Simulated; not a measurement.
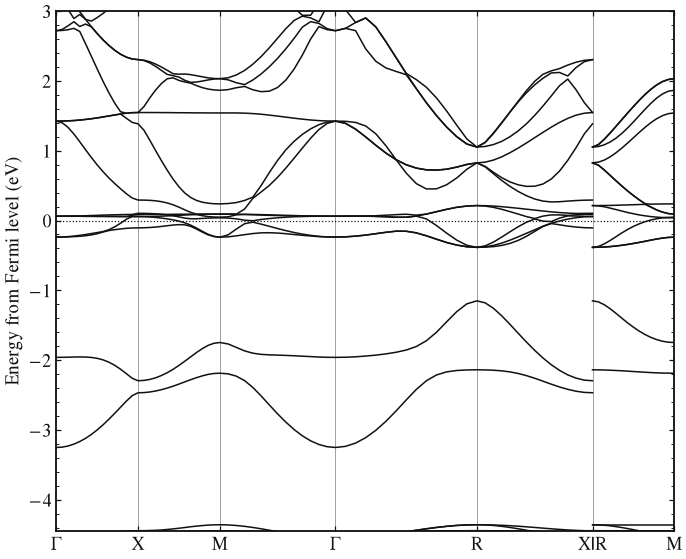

Band structure. Energies are counted from the Fermi level.

> What lattice type does the k path imply?

A simple cubic lattice: the path Γ–X–M–Γ–R–X|R–M runs through the special points of its Brillouin zone.

System: Rb3TaAg, space group Pm-3m, 5 atoms in the cell.

```
Rb Ta Ag
1.0
     6.55638    0.00000    0.00000
     0.00000    6.55638    0.00000
     0.00000    0.00000    6.55638
Rb Ta Ag
3 1 1
Direct
  0.50000 0.50000 0.00000
  0.00000 0.50000 0.50000
  0.50000 0.00000 0.50000
  0.00000 0.00000 0.00000
  0.50000 0.50000 0.50000
```

Level of theory: DFT PBE, scalar-relativistic, plane waves, PAW, no spin polarisation, 6×6×6 k mesh, 420 eV cutoff.

> Metal, semiconductor or insulator?

A metal: bands cross the Fermi level along this path.

> Which levels at Γ lie nearest to the Fermi level?

At Γ the nearest levels lie 0.24 eV below and 0.06 eV above the Fermi level.

The structure is an invented one, so it need not be a known or stable phase. Spin-orbit coupling is left out, which matters for Ta.

The PBE single point behind this (5 atoms in its input) needed 70 s (wall time) on one thread of Arm Neoverse V2, with a peak memory of 0.8 GiB. The command was `dft run input.yaml --threads 1 --pin off --max-ram 2048MiB --backend cpu --events-out ev --progress --plain --runs-dir out`. The host was shared, so the time is rough. The program was a development build.
